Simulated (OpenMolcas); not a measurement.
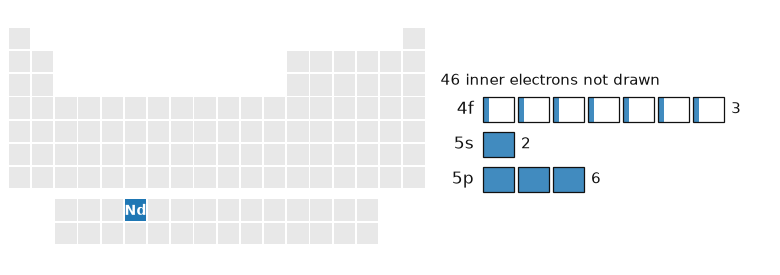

Figure 1. Left, the place of neodymium in the periodic table; right, the outer shells of the leading configuration of the lowest level: a box for each of the 2l + 1 orbitals, shaded by the share of the shell that is filled, with the electron count at the right.

**Nd³⁺: multiconfigurational calculation (part 1 of 2)**

- system: Nd³⁺, among 8 point charges of −2 e at 2.79 Å, cube (Oh), whose field is part of the energies.
- method: state-averaged CASSCF, active space 3 electrons in the shell 4f, basis ANO-RCC-VDZP, DKH2 scalar Hamiltonian, spin-orbit coupling by RASSI with atomic mean-field integrals (OpenMolcas)

**Input file**
```
&GATEWAY
Coord
1

Nd 0.0 0.0 0.0
Basis=ANO-RCC-VDZP
Group=XYZ
NoMove
AngMom=0.0 0.0 0.0
AMFI
XField
4 Angstrom 0
1.610807 1.610807 1.610807 -2.000000
1.610807 1.610807 -1.610807 -2.000000
1.610807 -1.610807 1.610807 -2.000000
1.610807 -1.610807 -1.610807 -2.000000
&SEWARD
&RASSCF
FileOrb=start.orb
Symmetry=2
Spin=4
nActEl=3 0 0
Inactive=15 12
Ras2=0 7
CIRoot=35 35 1
SDav=35
CIMx=300
Iter=120 100
PrWF=0.3
OrbListing=Nothing
MaxOrb=0
>>> COPY $Project.JobIph JOB001
&RASSCF
FileOrb=start.orb
Symmetry=2
Spin=2
nActEl=3 0 0
Inactive=15 12
Ras2=0 7
CIRoot=112 112 1
SDav=112
CIMx=300
Iter=120 100
PrWF=0.3
OrbListing=Nothing
MaxOrb=0
CIOnly
>>> COPY $Project.JobIph JOB002
&RASSI
NrOfJobIphs=2 35 89
1 2 3 4 5 6 7 8 9 10 11 12 13 14 15 16 17 18 19 20 21 22 23 24 25 26 27
28 29 30 31 32 33 34 35
1 2 3 4 5 6 7 8 9 10 11 12 13 14 15 16 17 18 19 20 21 22 23 24 25 26 27
28 29 30 31 32 33 34 35 36 37 38 39 40 41 42 43 44 45 46 47 48 49 50 51
52 53 54 55 56 57 58 59 60 61 62 63 64 65 66 67 68 69 70 71 72 73 74 75
76 77 78 79 80 81 82 83 84 85 86 87 88 89
IphNames
JOB001
JOB002
EJob
SpinOrbit
DIPRint=1.0
SOCoupling=1000.0
Subsets=2
Property=9
'ANGMOM' 1 'ANGMOM' 2 'ANGMOM' 3 'MLTPL  1' 1 'MLTPL  1' 2 'MLTPL  1' 3
'AMFI' 1 'AMFI' 2 'AMFI' 3
SOProperty=3
'ANGMOM' 1 'ANGMOM' 2 'ANGMOM' 3
```

The file start.orb holds starting orbitals from an earlier step. A driver script formed the levels outside the program, from RASSI's spin-orbit matrix and the active-space energies, averaged over the components of each term or state.

Hardware: 1 CPU thread, shared host.

Command:
```bash
OMP_NUM_THREADS=1 MOLCAS_MEM=2252 MOLCAS_PROJECT=a pymolcas a.inp > a.log  # once for each step of the input, in one work folder
```

**Log (extracts)**
```
--- SEWARD ---
Basis set label: ND.ANO-RCC...7S6P4D2F1G.

      Electronic valence basis set:
      ------------------
      Associated Effective Charge  60.000000 au
      Associated Actual Charge     60.000000 au
      Nuclear Model: Point charge

      Shell  nPrim  nBasis  Cartesian Spherical Contaminant
         s      25       7        X
         p      22       6        X
         d      15       4                 X
         f      11       2                 X
         g       4       1                 X
                  Relativistic Douglas-Kroll-Hess integrals:
                    - DKH order of Hamiltonian: 2
                    - DKH order of Properties : 0
                  Atomic mean-field integrals
--- RASSCF ---
Wave function specifications:
      -----------------------------

      Number of closed shell electrons          54
      Number of electrons in active shells       3
      Max number of holes in RAS1 space          0
      Max nr of electrons in RAS3 space          0
      Number of inactive orbitals               27
      Number of active orbitals                  7
      Number of secondary orbitals              34
      Spin quantum number                      1.5
      State symmetry                             2
Orbital specifications:
      -----------------------

      Symmetry species                           1   2
                                                ag  au
      Frozen orbitals                            0   0
      Inactive orbitals                         15  12
      Active orbitals                            0   7
      RAS1 orbitals                              0   0
      RAS2 orbitals                              0   7
      RAS3 orbitals                              0   0
      Secondary orbitals                        21  13
      Deleted orbitals                           0   0
      Number of basis functions                 36  32
      Number of CSFs                            35
      Number of root(s) required                35
      Iter CI   SX   CI       RASSCF       Energy    max ROT     max BLB   max BLB  Level Ln srch  Step   QN
          iter iter root      energy       change     param      element    value   shift minimum  type update
 Nr of preliminary CI iterations:   1
      Total energies have been shifted. Add                -9000.00 au
        1   1    9    0  -623.68427885    0.00E+00  -8.54E-02   10  23 2 -2.03E-01*  0.26   0.00    SX    NO
        2   1    9    0  -623.76636262   -8.21E-02* -3.71E-02   14  27 1  6.94E-02*  0.53   0.00    SX    NO
        3   1    8    0  -623.77489124   -8.53E-03* -7.34E-03   11  24 1 -1.69E-02*  0.45   0.00    SX    NO
        4   1    8    0  -623.77559643   -7.05E-04* -3.51E-03   14  27 1  5.76E-03*  0.48   0.00    SX    NO
        5   1    7    0  -623.77566907   -7.26E-05*  1.24E-03   10  23 1 -1.70E-03*  0.47   0.82    QN   YES
        6   1    7    0  -623.77567751   -8.43E-06*  4.05E-04   10  20 2  5.10E-04*  0.47   1.14    QN   YES
        7   1    6    0  -623.77567803   -5.27E-07*  1.88E-04   12  25 1  1.03E-04*  0.47   0.94    QN   YES
        8   1    6    0  -623.77567809   -5.77E-08* -3.31E-05   12  25 2  3.82E-05   0.47   0.94    QN   YES
        9   1    5    0  -623.77567810   -5.71E-09   1.23E-05   12  16 2 -1.81E-05   0.47   1.47    QN   YES
      Convergence after  9 iterations
       10   1    5    0  -623.77567810   -1.02E-09   1.23E-05   12  16 2 -2.39E-06   0.47   1.47    QN   YES
      Natural orbitals and occupation numbers for root  1
      sym 2:   0.499220   0.201609   0.433577   0.499220   0.499220   0.433577   0.433577
      Natural orbitals and occupation numbers for root  2
      sym 2:   0.587525   0.206590   0.521678   0.742180   0.134003   0.461218   0.346806
      Natural orbitals and occupation numbers for root  3
      sym 2:   0.121689   0.193235   0.375076   0.772687   0.573080   0.461340   0.502894
::    RASSCF root number  1 Total energy:  -9623.84266457
::    RASSCF root number  2 Total energy:  -9623.84255864
::    RASSCF root number  3 Total energy:  -9623.84255864
::    RASSCF root number  4 Total energy:  -9623.84255864
::    RASSCF root number  5 Total energy:  -9623.84246120
::    RASSCF root number  6 Total energy:  -9623.84246120
::    RASSCF root number  7 Total energy:  -9623.84246120
::    RASSCF root number  8 Total energy:  -9623.84238057
::    RASSCF root number  9 Total energy:  -9623.84183227
::    RASSCF root number 10 Total energy:  -9623.84183227
::    RASSCF root number 11 Total energy:  -9623.84183227
::    RASSCF root number 12 Total energy:  -9623.84180465
::    RASSCF root number 13 Total energy:  -9623.84180465
::    RASSCF root number 14 Total energy:  -9623.77632817
::    RASSCF root number 15 Total energy:  -9623.77570700
::    RASSCF root number 16 Total energy:  -9623.77570700
::    RASSCF root number 17 Total energy:  -9623.77570700
::    RASSCF root number 18 Total energy:  -9623.77569476
::    RASSCF root number 19 Total energy:  -9623.77545102
::    RASSCF root number 20 Total energy:  -9623.77545102
::    RASSCF root number 21 Total energy:  -9623.77545102
::    RASSCF root number 22 Total energy:  -9623.73833931
::    RASSCF root number 23 Total energy:  -9623.73810661
::    RASSCF root number 24 Total energy:  -9623.73810661
::    RASSCF root number 25 Total energy:  -9623.73810661
::    RASSCF root number 26 Total energy:  -9623.73794863
::    RASSCF root number 27 Total energy:  -9623.73794863
::    RASSCF root number 28 Total energy:  -9623.73670365
::    RASSCF root number 29 Total energy:  -9623.73670365
::    RASSCF root number 30 Total energy:  -9623.73670365
--- RASSCF ---
Wave function specifications:
      -----------------------------

      Number of closed shell electrons          54
      Number of electrons in active shells       3
      Max number of holes in RAS1 space          0
      Max nr of electrons in RAS3 space          0
      Number of inactive orbitals               27
      Number of active orbitals                  7
      Number of secondary orbitals              34
      Spin quantum number                      0.5
      State symmetry                             2
Orbital specifications:
      -----------------------

      Symmetry species                           1   2
                                                ag  au
      Frozen orbitals                            0   0
      Inactive orbitals                         15  12
      Active orbitals                            0   7
      RAS1 orbitals                              0   0
      RAS2 orbitals                              0   7
      RAS3 orbitals                              0   0
      Secondary orbitals                        21  13
      Deleted orbitals                           0   0
      Number of basis functions                 36  32
      Number of CSFs                           112
      Number of root(s) required               112
      Iter CI   SX   CI       RASSCF       Energy    max ROT     max BLB   max BLB  Level Ln srch  Step   QN
          iter iter root      energy       change     param      element    value   shift minimum  type update
 Nr of preliminary CI iterations:   1
        1   1    0    0 -9623.67500816    0.00E+00   0.00E+00   15  28 2 -7.61E-03*  0.00   0.00    SX    NO
      Natural orbitals and occupation numbers for root  1
      sym 2:   0.452380   0.389722   0.471416   0.442897   0.412306   0.406202   0.425077
      Natural orbitals and occupation numbers for root  2
      sym 2:   0.472504   0.389599   0.422321   0.455244   0.437553   0.407686   0.415092
      Natural orbitals and occupation numbers for root  3
      sym 2:   0.436099   0.389756   0.408309   0.419813   0.474245   0.454285   0.417493
::    RASSCF root number  1 Total energy:  -9623.77695872
::    RASSCF root number  2 Total energy:  -9623.77695872
::    RASSCF root number  3 Total energy:  -9623.77695872
::    RASSCF root number  4 Total energy:  -9623.77689162
::    RASSCF root number  5 Total energy:  -9623.77689162
::    RASSCF root number  6 Total energy:  -9623.77660131
::    RASSCF root number  7 Total energy:  -9623.77660131
::    RASSCF root number  8 Total energy:  -9623.77660131
::    RASSCF root number  9 Total energy:  -9623.77646074
::    RASSCF root number 10 Total energy:  -9623.77646074
::    RASSCF root number 11 Total energy:  -9623.77646074
::    RASSCF root number 12 Total energy:  -9623.75516154
::    RASSCF root number 13 Total energy:  -9623.75516154
::    RASSCF root number 14 Total energy:  -9623.75516154
::    RASSCF root number 15 Total energy:  -9623.75505861
::    RASSCF root number 16 Total energy:  -9623.75505861
::    RASSCF root number 17 Total energy:  -9623.75500055
::    RASSCF root number 18 Total energy:  -9623.75500055
::    RASSCF root number 19 Total energy:  -9623.75500055
::    RASSCF root number 20 Total energy:  -9623.75493437
::    RASSCF root number 21 Total energy:  -9623.74381115
::    RASSCF root number 22 Total energy:  -9623.74381115
::    RASSCF root number 23 Total energy:  -9623.74381115
::    RASSCF root number 24 Total energy:  -9623.74363475
::    RASSCF root number 25 Total energy:  -9623.74363475
::    RASSCF root number 26 Total energy:  -9623.74356563
::    RASSCF root number 27 Total energy:  -9623.74356563
::    RASSCF root number 28 Total energy:  -9623.74356563
::    RASSCF root number 29 Total energy:  -9623.74346945
::    RASSCF root number 30 Total energy:  -9623.74290287
```

(Continued in part 2.) Outcome of the run: converged.

The OpenMolcas run behind this needed 25 s on one thread (processor not recorded).
